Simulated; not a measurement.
# B2H2 (triplet): from Hartree-Fock to the top rungs at distance B1–B2 = 1.585 Å, 6-31G, part 2 of 2

Gaussian basis; 6-31G, core rule «outside noble gas», up to 2 orbitals frozen. The steps go on from the part before.

## (13) CASSCF and NEVPT2, 8 electrons in 10 orbitals

Contents of in.yaml:

```yaml
crystal:
  periodic: [false, false, false]
  atoms:
    - {symbol: B, position_ang: [0.000000, 0.000000, 0.675628]}
    - {symbol: B, position_ang: [0.000000, 0.000000, -0.909454]}
    - {symbol: H, position_ang: [0.000000, 1.047868, 1.253990]}
    - {symbol: H, position_ang: [0.000000, -1.047868, 1.253990]}
basis:
  gaussian: {orbitals: 6-31G}
magnetization: {spin_polarized: false, initial_magnetization: 2}
correlation: {method: sc_nevpt2, electrons: outside_noble_gas, active_space: {window: {electrons: 8, orbitals: 10}, shells: [{species: B, l: s, shell: 2}, {species: B, l: p, shell: 2}, {species: H, l: s, shell: 1}]}}
```

Started as:

```bash
$ dft run in.yaml --threads 1 --pin off --events-out ev --progress --plain --max-ram 2393MiB
```

Output:

```text
Functional definition: HF
  name "HF"
  cite "Fock, Z. Phys. 61, 126 (1930) doi:10.1007/BF01340294"
  parent pbe
  exchange = exact_x
  correlation = 0
505 factors; integrals over basis functions are off by at most 1.9e-7 eV
mean field evaluation 1: about -1369.0562 eV, gradient 1.1e1 eV
mean field evaluation 2: about -1369.0577 eV, gradient 1.1e1 eV
mean field evaluation 4: about -1370.4682 eV, gradient 2.2e0 eV
mean field evaluation 8: about -1370.6591 eV, gradient 1.6e-1 eV
mean field evaluation 16: about -1369.8751 eV, gradient 2.7e0 eV
mean field -1370.65938316 eV, -50.3708032648 hartree, gradient 2.8e-6 eV, S^2 2.000000; 2 other end points of the search recorded, 0 dependent functions left out
reference -1370.65938316 eV, -50.3708032648 hartree; 7, 5 occupied and 15, 17 virtual orbitals, 505 factors
state -1372.60192891 eV, -50.4421905045 hartree
state -1372.60192891 eV, -50.4421905045 hartree; corrected -1373.23676111 eV, -50.4655201576 hartree
Total energy: -1373.23676111 eV, -50.4655201576 hartree
Checks for a lower state left out: starts, orbital_swaps
```

Wall time 3.5 s (1 thread of Arm Neoverse V1, shared host).

From the report: 11,000 determinants; active occupations 1.98, 1.97, 1.96, 1.00, 0.99, 0.03, 0.03, 0.02, 0.02, 0.02.

## (14) Full CI

Edit in.yaml of step 13 so:

```diff
@@ -10,2 +10,2 @@
 magnetization: {spin_polarized: false, initial_magnetization: 2}
-correlation: {method: sc_nevpt2, electrons: outside_noble_gas, active_space: {window: {electrons: 8, orbitals: 10}, shells: [{species: B, l: s, shell: 2}, {species: B, l: p, shell: 2}, {species: H, l: s, shell: 1}]}}
+correlation: {method: fci, electrons: outside_noble_gas}
```

Launched as before.

Output:

```text
Functional definition: HF
  name "HF"
  cite "Fock, Z. Phys. 61, 126 (1930) doi:10.1007/BF01340294"
  parent pbe
  exchange = exact_x
  correlation = 0
505 factors; integrals over basis functions are off by at most 1.9e-7 eV
mean field evaluation 1: about -1369.0562 eV, gradient 1.1e1 eV
mean field evaluation 2: about -1369.0577 eV, gradient 1.1e1 eV
mean field evaluation 4: about -1370.4682 eV, gradient 2.2e0 eV
mean field evaluation 8: about -1370.6591 eV, gradient 1.6e-1 eV
mean field evaluation 16: about -1369.8751 eV, gradient 2.7e0 eV
mean field -1370.65938316 eV, -50.3708032648 hartree, gradient 2.8e-6 eV, S^2 2.000000; 2 other end points of the search recorded, 0 dependent functions left out
mean field evaluation 32: about -1369.8540 eV, gradient 2.9e0 eV
2 core orbitals not correlated: weight in the atoms' cores, before any rotation towards them, 1.000 or more for the frozen orbitals, at most 0.000 for the correlated occupied ones
reference -1370.65938316 eV, -50.3708032648 hartree; 5, 3 occupied and 15, 17 virtual orbitals, 505 factors
state -1373.48579373 eV, -50.4746719373 hartree
Total energy: -1373.48579373 eV, -50.4746719373 hartree
```

It took 45 s on 1 thread of Arm Neoverse V1, shared host; peak memory 0.64 GiB.

From the report: 5,855,680 determinants, symmetry B1.

## (15) How many determinants matter

Natural occupations of the FCI state about the gap (report; correlated orbitals 1 to 10): 1.972, 1.959, 1.941, 0.996, 0.981, 0.038, 0.029, 0.022, 0.017, 0.017. The count of effectively unpaired electrons, Σ n²(2 − n)², is 2.04; a single determinant of this spin has 2.

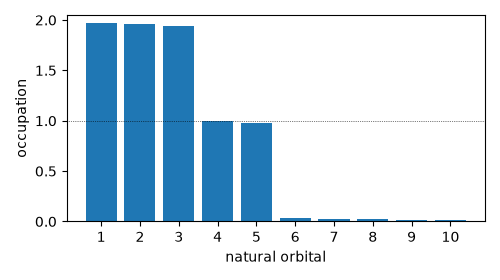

Natural occupations of the FCI state.

## (16) The ladder

The yardstick is full CI for this spin, exact in this basis with these frozen cores. Rows without a time come out of other runs: HF, MP2 and CCSD of CCSD(T), CCSDT of CCSDT(Q), CASSCF and MRCISD of the multireference runs.

Differences are taken before rounding.

| method | energy from the lowest ROHF (meV) | from FCI (meV) | time |
| --- | --- | --- | --- |
| ROHF | 0.0 | +2826.4 |  |
| UHF | -16.4 | +2810.0 |  |
| RMP2 | -2021.7 | +804.7 |  |
| UMP2 | -2032.4 | +794.1 |  |
| CISD | -2614.6 | +211.8 | 0.63 s |
| RCCSD | -2726.4 | +100.1 |  |
| UCCSD | -2727.5 | +98.9 |  |
| RCCSD(T) | -2796.9 | +29.6 | 0.51 s |
| UCCSD(T) | -2797.6 | +28.8 | 0.51 s |
| BCCD(T) | -2799.5 | +27.0 | 0.63 s |
| RCCSDT | -2823.0 | +3.4 |  |
| UCCSDT | -2823.3 | +3.1 |  |
| CISDTQ | -2820.8 | +5.6 | 4.9 s |
| RCCSDT(Q) | -2825.6 | +0.8 | 3.3 s |
| UCCSDT(Q) | -2826.1 | +0.4 | 3 s |
| CASSCF pair | -380.4 | +2446.0 |  |
| NEVPT2 pair | -2052.9 | +773.6 | 0.24 s |
| MRCISD pair | -2632.9 | +193.5 |  |
| MRCISD+Q pair | -2791.8 | +34.7 | 0.48 s |
| CASSCF valence | -1942.6 | +883.9 |  |
| NEVPT2 valence | -2577.4 | +249.0 | 3.5 s |
| MRCISD valence | -2799.2 | +27.2 |  |
| MRCISD+Q valence | -2816.1 | +10.3 | 6 s |
| FCI | -2826.4 | 0 | 45 s |

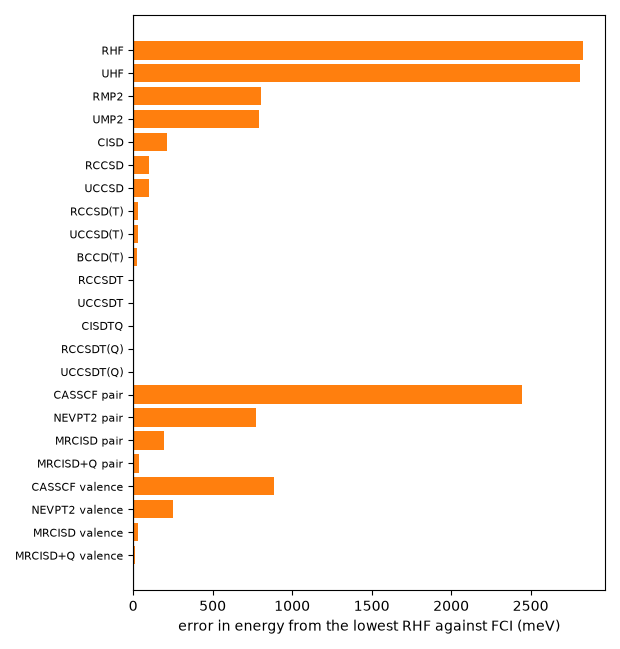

How far each level lands from FCI.

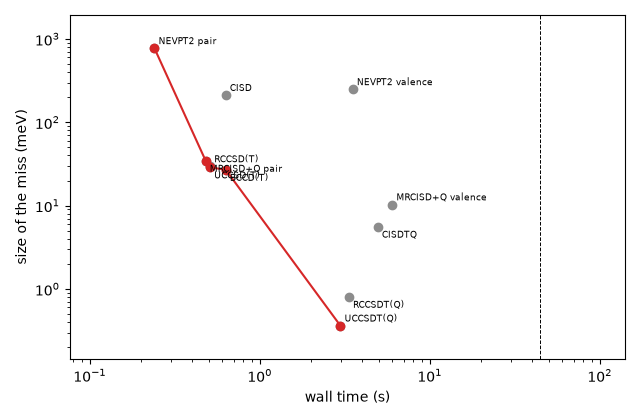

Miss against cost. Red marks the levels that no quicker level drawn beats (of those quicker than the yardstick), and the dashed line is the time of FCI. Times are from a shared host. Runs this short are mostly start-up, so their order is noise.

## (17) Results

The summary covers parts 1 to 2.

```
                         quantity                                                                                                                       value
          FCI from the ROHF energy                                                                                                                  -2.8264 eV
                    RMP2 from FCI                                                                                                                  +804.7 meV
                    UMP2 from FCI                                                                                                                  +794.1 meV
                   RCCSD from FCI                                                                                                                  +100.1 meV
                RCCSD(T) from FCI                                                                                                                   +29.6 meV
                UCCSD(T) from FCI                                                                                                                   +28.8 meV
               RCCSDT(Q) from FCI                                                                                                                    +0.8 meV
               UCCSDT(Q) from FCI                                                                                                                    +0.4 meV
             NEVPT2 pair from FCI                                                                                                                  +773.6 meV
           MRCISD+Q pair from FCI                                                                                                                   +34.7 meV
          NEVPT2 valence from FCI                                                                                                                  +249.0 meV
levels within 1 kcal/mol (43 meV)  RCCSD(T), UCCSD(T), BCCD(T), RCCSDT, UCCSDT, CISDTQ, RCCSDT(Q), UCCSDT(Q), MRCISD+Q pair, MRCISD valence, MRCISD+Q valence
                    T1 diagnostic                                                                                                                       0.033
   effectively unpaired electrons                                                                                                                        2.04
```

What this shows: RCCSD(T) misses by +29.6 meV, 1.0 % of the correlation energy. One determinant dominates. Of the multireference levels listed MRCISD+Q valence comes nearest in total energy (+10.3 meV), which doesn't show that its space is the better one. These misses are within one basis, not against nature; the frozen cores of restricted and unrestricted runs differ, which can shift their rows.

Levels on UHF freeze UHF's core orbitals, full CI those of ROHF, so the U rows can settle a little off it for that reason alone.

With open shells the CI space here admits some triples and quadruples, so it is larger than plain CISD.
